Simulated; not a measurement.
# EuNi2Ge2: which magnetic order is lowest

Wanted: the moments of EuNi2Ge2 and the energy of each order that was tried.

Program: an electronic-structure code. Level of theory: LDA with U = 3.6 eV on Eu f; plane-wave spin-polarised DFT, collinear, default PAW files, self-consistent single point. Results are calculated unless marked as measured.

### Step 1. The starting structure

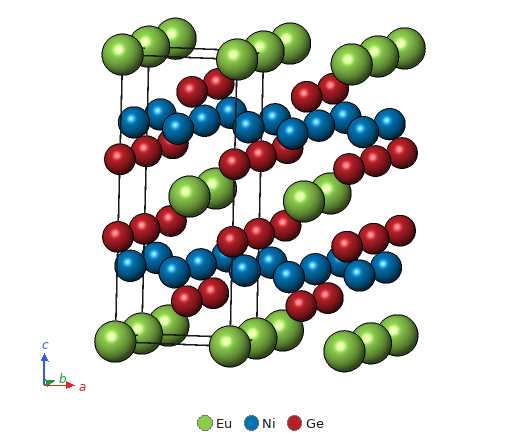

The starting structure, seen slightly off an axis (europium green, nickel blue, germanium red). 2×2×1 cells are drawn. This picture shows the conventional cell, with its axes. Some periodic images of atoms are drawn too.

### Step 2. Order 1, typed as ferro +++

The first start has every moment pointing the same way.

Input file input.yaml:

```yaml
crystal:
  lattice:
    - [-2.0531495496, 2.0531495496, 5.0246301279]
    - [2.0531495496, -2.0531495496, 5.0246301279]
    - [2.0531495496, 2.0531495496, -5.0246301279]
  atoms:
    - { symbol: Eu, position: [0.0, 0.0, 0.0], spin: 7.0 }
    - { symbol: Ni, position: [0.25, 0.75, 0.5], spin: 1.0 }
    - { symbol: Ni, position: [0.75, 0.25, 0.5], spin: 1.0 }
    - { symbol: Ge, position: [0.63527249, 0.63527249, 0.0] }
    - { symbol: Ge, position: [0.36472751, 0.36472751, 0.0] }
magnetization:
  spin_polarized: true
kpoints:
  mp_grid: { grid: [12, 12, 12] }
hamiltonian:
  xc: lda
  hubbard:
    sites: [{ species: Eu, l: f, u_eff: 3.6 }]
    projectors: ortho-atomic
scf:
  occupations: { method: fermi_dirac, width: 0.1 }
checkpoint:
  write: ground.run
  compress: false
  write_wavefunctions: false
  write_every: 100000
```

On the command line:

```bash
$ dft run input.yaml --threads 4 --pin off --max-ram 8192MiB --backend cpu --events-out ev --progress --plain --runs-dir out
```

Numbers of over 12 decimals in the logs are rounded to 6 here.

Log:

```text
Engine: dft, aarch64-unknown-linux-gnu
Pseudopotentials: kind: paw
Pseudopotential: Eu, paw, valence charge 17, recommended cutoff 420 eV (normal), Eu.paw
Pseudopotential: Ni, paw, valence charge 18, recommended cutoff 420 eV (normal), Ni.paw
Pseudopotential: Ge, paw, valence charge 14, recommended cutoff 420 eV (normal), Ge.paw
Functional definition: SPW92
  exchange = slater_x
  correlation = pw_c
Crystal: 5 atoms, lattice volume = 84.724 Å³
Basis set: ecut = 420 eV, 1677 PW (Γ)
Bands: 54, of which v1, the nominal top of the filled ones, is band 41 counted from 1 (40 counted from 0)
Symmetry: 16 space group operations
Space group: I4/mmm (ITA 139), of the structure as read, at distance tolerance 4.4e-5 Å
Magnetic group: BNS 139.531 (UNI 1191), of the structure as read, at distance tolerance 4.4e-5 Å
k-points: 163 of 1728
Non-local potential: Eu, projectors of the file, l = 0: 3, l = 1: 2, l = 2: 2, l = 3: 3
Non-local potential: Ni, projectors of the file, l = 0: 3, l = 1: 2, l = 2: 3, l = 3: 1
Non-local potential: Ge, projectors of the file, l = 0: 2, l = 1: 2, l = 2: 3, l = 3: 1
PAW form: soft (Blöchl's): semilocal exchange-correlation on the pseudo side does not see the compensation charge
PAW frozen core: Eu, regenerated for the run's functional, and the local potential with it (the file was generated under x = pbe(κ = 0.804, μ = 0.219515), c = pbe(β = 0.066725))
PAW frozen core: Ni, regenerated for the run's functional, and the local potential with it (the file was generated under x = pbe(κ = 0.804, μ = 0.219515), c = pbe(β = 0.066725))
PAW frozen core: Ge, regenerated for the run's functional, and the local potential with it (the file was generated under x = pbe(κ = 0.804, μ = 0.219515), c = pbe(β = 0.066725))
PAW one-centre angular grid: Eu, 590 points (default); XC on 64 Gauss nodes
PAW one-centre angular grid: Ni, 590 points (default); XC on 64 Gauss nodes
PAW one-centre angular grid: Ge, 590 points (default); XC on 64 Gauss nodes
Initial density: superposition of atomic densities (chi_scale 0.1, normalization cell)
Starting moments: Σ|m| = 2 μB on 2 of 5 sites
Initial wavefunctions: pseudopotential atomic-orbital guess
Functional: x = slater, c = lda
SCF iter   1: F=—  HF=-28547.085869 eV  |F-HF|=—  |Δ(HF+E_count)|=         —  Δρ=1.14e-1 (↑2.96e-2 ↓1.14e-1)  dr2=1.32e1  dr2_m=2.67e0  M=7.089 μB ∫|m|=7.140 μB  β_m=0.30  ethr=3.10e-3  ⟨swp⟩=5.7  Hψ=58928  notcnv=0  defer=197
preconditioner: auto → Kerker (q_TF=auto, 2.708 Å⁻¹)  [metal: Δε(μ)=0.009 eV  Ē_g=15.761 eV  σ=0.100 eV  W_gap=0.02  n_scr=32 (ndim 8)  ℏωp=32.0 eV  f_vac=0.000  D(μ)=2.47/eV (n_scr^D=14)]
spin=Collinear: Kerker preconditioning applied to the charge; magnetization (m = ρ↑ − ρ↓) channel mixes plain (no charge-response kernel on spin).
SCF iter   2: F=—  HF=-28546.485176 eV  |F-HF|=—  |Δ(HF+E_count)|=   6.01e-1  Δρ=5.48e-2 (↑5.48e-2 ↓2.50e-2)  dr2=1.37e0  dr2_m=8.71e-1  M=7.425 μB ∫|m|=7.491 μB  β_m=0.32  ethr=3.10e-3  ⟨swp⟩=2.5  Hψ=37449  notcnv=0
SCF iter   3: F=—  HF=-28546.562331 eV  |F-HF|=—  |Δ(HF+E_count)|=   7.72e-2  Δρ=4.82e-2 (↑2.03e-2 ↓4.82e-2)  dr2=2.23e0  dr2_m=7.52e-1  M=7.215 μB ∫|m|=7.276 μB  β_m=0.28  ethr=1.69e-3  ⟨swp⟩=2.2  Hψ=31130  notcnv=0
SCF iter   4: F=—  HF=-28546.607512 eV  |F-HF|=—  |Δ(HF+E_count)|=   4.52e-2  Δρ=2.59e-2 (↑2.59e-2 ↓6.59e-3)  dr2=3.83e-1  dr2_m=1.34e-1  M=7.301 μB ∫|m|=7.358 μB  β_m=0.49  ethr=1.69e-3  ⟨swp⟩=2.5  Hψ=24325  notcnv=0
SCF iter   5: F=—  HF=-28546.720430 eV  |F-HF|=—  |Δ(HF+E_count)|=   1.13e-1  Δρ=1.36e-2 (↑1.36e-2 ↓5.26e-3)  dr2=2.47e-1  dr2_m=2.00e-2  M=7.225 μB ∫|m|=7.274 μB  β_m=0.74  ethr=4.73e-4  ⟨swp⟩=2.5  Hψ=34503  notcnv=0
SCF iter   6: F=—  HF=-28546.686312 eV  |F-HF|=—  |Δ(HF+E_count)|=   3.41e-2  Δρ=4.45e-3 (↑4.45e-3 ↓3.38e-3)  dr2=3.03e-2  dr2_m=1.77e-3  M=7.131 μB ∫|m|=7.169 μB  β_m=0.87  ethr=3.05e-4  ⟨swp⟩=2.9  Hψ=35197  notcnv=0
SCF iter   7: F=—  HF=-28546.716652 eV  |F-HF|=—  |Δ(HF+E_count)|=   3.03e-2  Δρ=3.55e-3 (↑3.55e-3 ↓2.54e-3)  dr2=1.75e-2  dr2_m=2.25e-3  M=7.117 μB ∫|m|=7.157 μB  β_m=0.88  ethr=3.74e-5  ⟨swp⟩=2.0  Hψ=32797  notcnv=0
SCF iter   8: F=—  HF=-28546.725247 eV  |F-HF|=—  |Δ(HF+E_count)|=   8.59e-3  Δρ=1.81e-3 (↑1.81e-3 ↓5.44e-4)  dr2=2.65e-3  dr2_m=7.37e-4  M=7.112 μB ∫|m|=7.152 μB  β_m=0.94  ethr=2.16e-5  ⟨swp⟩=2.4  Hψ=29646  notcnv=0
SCF iter   9: F=—  HF=-28546.730599 eV  |F-HF|=—  |Δ(HF+E_count)|=   5.35e-3  Δρ=1.87e-3 (↑1.87e-3 ↓4.47e-4)  dr2=4.08e-3  dr2_m=6.22e-4  M=7.084 μB ∫|m|=7.125 μB  β_m=0.97  ethr=3.28e-6  ⟨swp⟩=2.0  Hψ=31061  notcnv=0
SCF iter  10: F=—  HF=-28546.732724 eV  |F-HF|=—  |Δ(HF+E_count)|=   2.13e-3  Δρ=1.29e-3 (↑1.29e-3 ↓1.22e-3)  dr2=4.49e-3  dr2_m=3.64e-5  M=7.073 μB ∫|m|=7.115 μB  β_m=0.88  ethr=3.28e-6  ⟨swp⟩=2.1  Hψ=31528  notcnv=0
[...]
Initial density: handed on by an earlier stage of this run
Starting moments: Σ|m| = 2 μB on 2 of 5 sites; this step starts from the density that it was given
[...]
iteration 1: the SCF starts in the orbital order of the open f shells that the search before it chose, by its bands or by converging an SCF in each of two, with that order's moments; no other order was found more than 0.2 meV higher (one found slightly lower counts as degenerate)
preconditioner: auto → Kerker (q_TF=auto, 2.708 Å⁻¹)  [metal: Δε(μ)=0.001 eV  Ē_g=16.066 eV  σ=0.100 eV  W_gap=0.00  n_scr=32 (ndim 8)  ℏωp=32.0 eV  f_vac=0.000  D(μ)=3.77/eV (n_scr^D=32)]
spin=Collinear: Kerker preconditioning applied to the charge; magnetization (m = ρ↑ − ρ↓) channel mixes plain (no charge-response kernel on spin).
[...]
SCF iter   3: F=—  HF=-28546.733944 eV  |F-HF|=—  |Δ(HF+E_count)|=   9.03e-4  Δρ=1.22e-3 (↑1.22e-3 ↓1.17e-3)  dr2=3.09e-3  dr2_m=1.44e-5  M=7.069 μB ∫|m|=7.111 μB  β_m=0.27  ethr=2.35e-8  ⟨swp⟩=3.5  Hψ=47250  notcnv=0
SCF iter   4: F=—  HF=-28546.733555 eV  |F-HF|=—  |Δ(HF+E_count)|=   3.88e-4  Δρ=4.56e-4 (↑4.56e-4 ↓3.33e-4)  dr2=1.41e-3  dr2_m=7.84e-6  M=7.070 μB ∫|m|=7.112 μB  β_m=0.31  ethr=2.35e-8  ⟨swp⟩=3.0  Hψ=37381  notcnv=0
SCF iter   5: F=—  HF=-28546.733417 eV  |F-HF|=—  |Δ(HF+E_count)|=   1.38e-4  Δρ=2.29e-4 (↑2.29e-4 ↓1.93e-4)  dr2=5.78e-4  dr2_m=5.14e-7  M=7.070 μB ∫|m|=7.111 μB  β_m=0.49  ethr=2.35e-8  ⟨swp⟩=2.0  Hψ=28541  notcnv=0
SCF iter   6: F=—  HF=-28546.733276 eV  |F-HF|=—  |Δ(HF+E_count)|=   1.41e-4  Δρ=1.32e-4 (↑1.32e-4 ↓1.24e-4)  dr2=4.72e-5  dr2_m=1.92e-6  M=7.068 μB ∫|m|=7.110 μB  β_m=0.75  ethr=2.35e-8  ⟨swp⟩=2.4  Hψ=30947  notcnv=0
SCF iter   7: F=—  HF=-28546.733292 eV  |F-HF|=—  |Δ(HF+E_count)|=   1.63e-5  Δρ=1.18e-4 (↑1.18e-4 ↓9.29e-5)  dr2=2.99e-5  dr2_m=8.58e-7  M=7.066 μB ∫|m|=7.108 μB  β_m=0.87  ethr=2.35e-8  ⟨swp⟩=2.0  Hψ=29027  notcnv=0
SCF iter   8: F=—  HF=-28546.733297 eV  |F-HF|=—  |Δ(HF+E_count)|=   5.34e-6  Δρ=6.33e-5 (↑6.33e-5 ↓4.90e-5)  dr2=7.88e-6  dr2_m=2.45e-7  M=7.066 μB ∫|m|=7.108 μB  β_m=0.76  ethr=2.35e-8  ⟨swp⟩=2.0  Hψ=22059  notcnv=0
SCF iter   9: F=—  HF=-28546.733298 eV  |F-HF|=—  |Δ(HF+E_count)|=   4.01e-7  Δρ=1.58e-5 (↑1.58e-5 ↓6.36e-6)  dr2=4.14e-7  dr2_m=3.93e-8  M=7.065 μB ∫|m|=7.107 μB  β_m=0.69  ethr=9.73e-9  ⟨swp⟩=2.0  Hψ=27298  notcnv=0
SCF iter  10: F=—  HF=-28546.733298 eV  |F-HF|=—  |Δ(HF+E_count)|=   1.06e-7  Δρ=1.11e-5 (↑1.01e-5 ↓1.11e-5)  dr2=3.00e-7  dr2_m=5.58e-9  M=7.065 μB ∫|m|=7.107 μB  β_m=0.85  ethr=5.11e-10  ⟨swp⟩=2.0  Hψ=28596  notcnv=0
SCF iter  11: F=—  HF=-28546.733298 eV  |F-HF|=—  |Δ(HF+E_count)|=   2.00e-8  Δρ=5.17e-6 (↑5.17e-6 ↓4.61e-6)  dr2=6.70e-8  dr2_m=6.17e-10  M=7.065 μB ∫|m|=7.107 μB  β_m=0.92  ethr=3.71e-10  ⟨swp⟩=2.0  Hψ=26852  notcnv=0
SCF iter  12: F=-28546.733298 eV  HF=-28546.733298 eV  |F-HF|=7.83e-8  |Δ(HF+E_count)|=   6.56e-9  Δρ=7.81e-6 (↑7.81e-6 ↓2.83e-6)  dr2=7.65e-8  dr2_m=1.03e-8  M=7.065 μB ∫|m|=7.107 μB  ethr=8.27e-11  ⟨swp⟩=1.5  Hψ=38835  notcnv=0
SCF 1 converged in 12 iterations: F = -28546.733298 eV  dr2 = 7.65e-8
  greatest PAW one-centre occupation: 1.002 electrons in one spin orbital (limit 2), on the Ni atom at site 2 (counted from 0), in its partial waves of l = 1
SCF converged after 24 iterations (12 of them in the search for the orbital order of the open f shells)
Magnetization: 7.0653 μB (44.0327 up, 36.9673 down)
Absolute magnetization: 7.1064 μB (∫|ρ↑−ρ↓|, with the PAW one-centre terms)
Spin contamination: 0.1481 ħ² per cell (⟨S²⟩ above its minimum at these occupations)
Per-site moments (μB) at R_I (Å): [(6.810427, 1.322497), (0.022573, 0.971318), (0.022573, 0.971318), (-0.00354354, 0.971318), (-0.00354354, 0.971318)]
Free energy (F): -28546.733298 eV
Harris-Foulkes:  -28546.733298 eV  (|F-HF|=7.83e-8)
Internal energy: -28546.606313 eV  (E = F + TS)
E sigma→0 (E₀):  -28546.669806 eV
Entropy (-TS):   -0.126984 eV (-25.397 meV/atom)
Fermi energy:    13.675980 eV
--- Per-component energies (eV) ---
  E_band       = -827.955039
  E_kinetic    = 1151.159747
  E_local      = -14715.204084  (includes V_loc(G=0)·N_el)
  E_nonlocal   = 2604.659973
  E_hartree    = 6311.065411
  E_xc         = -498.538460
  E_vxc        = -556.010253  (∫ρ·V_xc dr)
  E_hubbard    = 0.304188  (on-site DFT+U / exact-exchange correction)
  E_vhub       = -11.735348  (the Hubbard potential's part of the band-sum identity)
  E_paw        = -13203.386831  (= ΣΔE_a)
  E_vpaw       = -1922.969548  (= ΣTr[D̂ρ^β])
  E_aug_tail   = 0.001422  (compensation charges beyond the density's cutoff)
  E_ewald      = -10202.487460
  E_core_change = 5.819782  (= ΣΔE_core)
  E_smearing   = -0.126984  (= −TS)
  E_closure    = 0.000000  (closes the sum)
  Σ components = -28546.733298   (vs F -28546.733298, Δ=0.00e0)
Occupation matrices written to <dir>
```

It took 75 s on 4 threads of Arm Neoverse V2, shared host; peak memory 1.5 GiB; 4.8 min of CPU time.

Site moment by atom:

| atom | site moment (μB) |
| --- | --- |
| Eu1 | 6.81 |
| Ni2 | 0.02 |
| Ni3 | 0.02 |
| Ge4 | 0.00 |
| Ge5 | 0.00 |

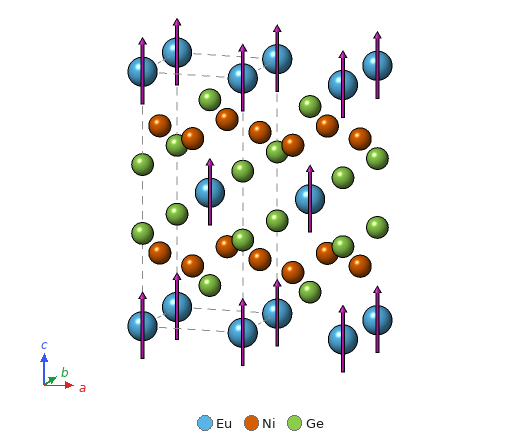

Site moment as arrows, the longest 6.81 μB. Up and down stand for the sign. Arrows give size and sign along the axis of quantisation, drawn up and down the page. 2×1×1 conventional cells are drawn. Some periodic images of atoms are drawn too.

The run ends ferromagnetic, with moments up to 6.81 μB; some typed moments fell under 0.15 μB.

### Step 3. Run 2 (ferri ++−)

Opposed moments come next; the k mesh has the same density, so that energies compare.

input.yaml, as its differences from that of step 2:

```diff
@@ -8,3 +8,3 @@
     - { symbol: Ni, position: [0.25, 0.75, 0.5], spin: 1.0 }
-    - { symbol: Ni, position: [0.75, 0.25, 0.5], spin: 1.0 }
+    - { symbol: Ni, position: [0.75, 0.25, 0.5], spin: -1.0 }
     - { symbol: Ge, position: [0.63527249, 0.63527249, 0.0] }
```

Log:

```text
[...]
Crystal: 5 atoms, lattice volume = 84.724 Å³
Basis set: ecut = 420 eV, 1677 PW (Γ)
Bands: 54, of which v1, the nominal top of the filled ones, is band 41 counted from 1 (40 counted from 0)
Symmetry: 8 space group operations
[...]
k-points: 163 of 1728 (time reversal used)
[...]
Starting moments: Σ|m| = 2 μB on 2 of 5 sites
[...]
SCF iter   1: F=—  HF=-28547.089644 eV  |F-HF|=—  |Δ(HF+E_count)|=         —  Δρ=8.44e-2 (↑8.44e-2 ↓8.37e-2)  dr2=1.33e1  dr2_m=2.73e0  M=6.711 μB ∫|m|=7.101 μB  β_m=0.30  ethr=3.10e-3  ⟨swp⟩=5.6  Hψ=59048  notcnv=0  defer=247
[...]
SCF iter  13: F=-28546.733298 eV  HF=-28546.733298 eV  |F-HF|=1.05e-8  |Δ(HF+E_count)|=   1.19e-8  Δρ=2.31e-6 (↑2.31e-6 ↓1.58e-6)  dr2=1.24e-8  dr2_m=4.17e-10  M=7.065 μB ∫|m|=7.107 μB  ethr=7.17e-11  ⟨swp⟩=1.5  Hψ=41730  notcnv=0
SCF 1 converged in 13 iterations: F = -28546.733298 eV  dr2 = 1.24e-8
[...]
SCF converged after 26 iterations (13 of them in the search for the orbital order of the open f shells)
Magnetization: 7.0653 μB (44.0326 up, 36.9674 down)
Absolute magnetization: 7.1063 μB (∫|ρ↑−ρ↓|, with the PAW one-centre terms)
[...]
Per-site moments (μB) at R_I (Å): [(6.810386, 1.322497), (0.022574, 0.971318), (0.022574, 0.971318), (-0.00354365, 0.971318), (-0.00354365, 0.971318)]
Free energy (F): -28546.733298 eV
[...]
Internal energy: -28546.606308 eV  (E = F + TS)
E sigma→0 (E₀):  -28546.669803 eV
Entropy (-TS):   -0.126990 eV (-25.398 meV/atom)
Fermi energy:    13.675987 eV
[...]
Occupation matrices written to <dir>
```

The job ended after 2.2 min (4 threads; peak memory 1.6 GiB).

Site moment by atom:

| atom | site moment (μB) |
| --- | --- |
| Eu1 | 6.81 |
| Ni2 | 0.02 |
| Ni3 | 0.02 |
| Ge4 | 0.00 |
| Ge5 | 0.00 |

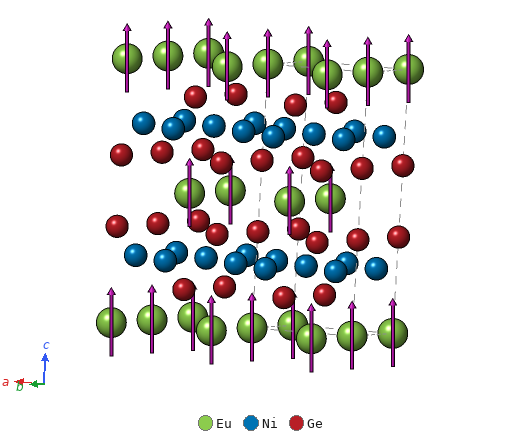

Site moment as arrows, the longest 6.81 μB. Up and down stand for the sign. Arrows give size and sign along the axis of quantisation, drawn up and down the page. 2×2×1 conventional cells are drawn. Some periodic images of atoms are drawn too.

The run ends ferromagnetic, with moments up to 6.81 μB; some typed moments fell under 0.15 μB.

### Step 4. Order 3, typed as antiferro q=(0,0,1/2) +−+−−+

Wavevectors q are in fractions of the reciprocal vectors of the first cell as typed.

This order needs a doubled cell of 10 atoms.

input.yaml, the sections that differ from step 3:

```yaml
crystal:
  lattice:
    - [-2.0531495496, 2.0531495496, 5.0246301279]
    - [2.0531495496, -2.0531495496, 5.0246301279]
    - [4.1062990992, 4.1062990992, -10.0492602558]
  atoms:
    - { symbol: Eu, position: [0.0, 0.0, 0.0], spin: 7.0 }
    - { symbol: Eu, position: [0.0, 0.0, 0.5], spin: -7.0 }
    - { symbol: Ni, position: [0.25, 0.75, 0.25], spin: 1.0 }
    - { symbol: Ni, position: [0.25, 0.75, 0.75], spin: -1.0 }
    - { symbol: Ni, position: [0.75, 0.25, 0.25], spin: -1.0 }
    - { symbol: Ni, position: [0.75, 0.25, 0.75], spin: 1.0 }
    - { symbol: Ge, position: [0.63527249, 0.63527249, 0.0] }
    - { symbol: Ge, position: [0.63527249, 0.63527249, 0.5] }
    - { symbol: Ge, position: [0.36472751, 0.36472751, 0.0] }
    - { symbol: Ge, position: [0.36472751, 0.36472751, 0.5] }
kpoints:
  mp_grid: { grid: [12, 12, 6] }
# magnetization, hamiltonian, scf, checkpoint: as in step 3
```

Log:

```text
Engine: dft, aarch64-unknown-linux-gnu
Pseudopotentials: kind: paw
Pseudopotential: Eu, paw, valence charge 17, recommended cutoff 420 eV (normal), Eu.paw
Pseudopotential: Ni, paw, valence charge 18, recommended cutoff 420 eV (normal), Ni.paw
Pseudopotential: Ge, paw, valence charge 14, recommended cutoff 420 eV (normal), Ge.paw
Functional definition: SPW92
  exchange = slater_x
  correlation = pw_c
Crystal: 10 atoms, lattice volume = 169.448 Å³
Basis set: ecut = 420 eV, 3343 PW (Γ)
[...]
SCF iter   8: F=—  HF=-57093.438807 eV  |F-HF|=—  |Δ(HF+E_count)|=   1.75e-2  Δρ=6.46e-3 (↑4.98e-3 ↓6.46e-3)  dr2=1.80e-1  dr2_m=2.56e-3  M=0.005 μB ∫|m|=14.197 μB  β_m=0.49  ethr=4.50e-5  ⟨swp⟩=2.0  Hψ=90575  notcnv=0
SCF iter   9: F=—  HF=-57093.443504 eV  |F-HF|=—  |Δ(HF+E_count)|=   4.70e-3  Δρ=2.79e-3 (↑1.50e-3 ↓2.79e-3)  dr2=2.32e-2  dr2_m=1.42e-3  M=0.001 μB ∫|m|=14.183 μB  β_m=0.74  ethr=4.50e-5  ⟨swp⟩=2.1  Hψ=64446  notcnv=0
SCF iter  10: F=—  HF=-57093.459362 eV  |F-HF|=—  |Δ(HF+E_count)|=   1.59e-2  Δρ=1.36e-3 (↑9.53e-4 ↓1.36e-3)  dr2=5.64e-3  dr2_m=6.50e-4  M=-0.001 μB ∫|m|=14.151 μB  β_m=0.87  ethr=1.43e-5  ⟨swp⟩=2.1  Hψ=91864  notcnv=0
```

Run time: 5 min. Hardware: 4 threads; peak memory 5.9 GiB.

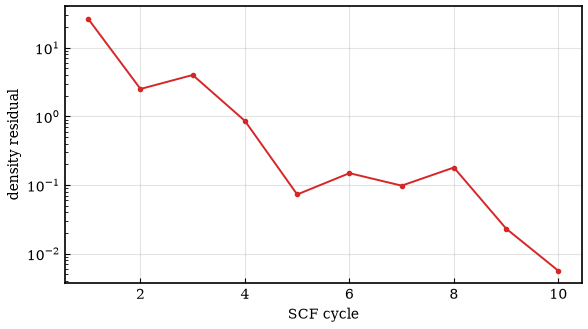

Residual by cycle in this run.

The run was cut off at its time limit.

After 10 cycles the residual stands at 0.0056.

(Continued in part 2 of 2.)

[Logs and program files are shortened in this print: banners, set-up blocks, solver, clock and traceback lines can be left out without a mark of their own.]

[Logs are printed without paths, hosts, clocks, repeated set-up lines and the standing remarks that a program may print on its own settings, such as how far it seeks lower states.]

[Hosts, paths, dates, database ids (printed as entryN), source tags and the programs' standing remarks are cut or masked in the printed files.]

[Where a cell is said to come from a database of computed structures, the database is the Materials Project.]
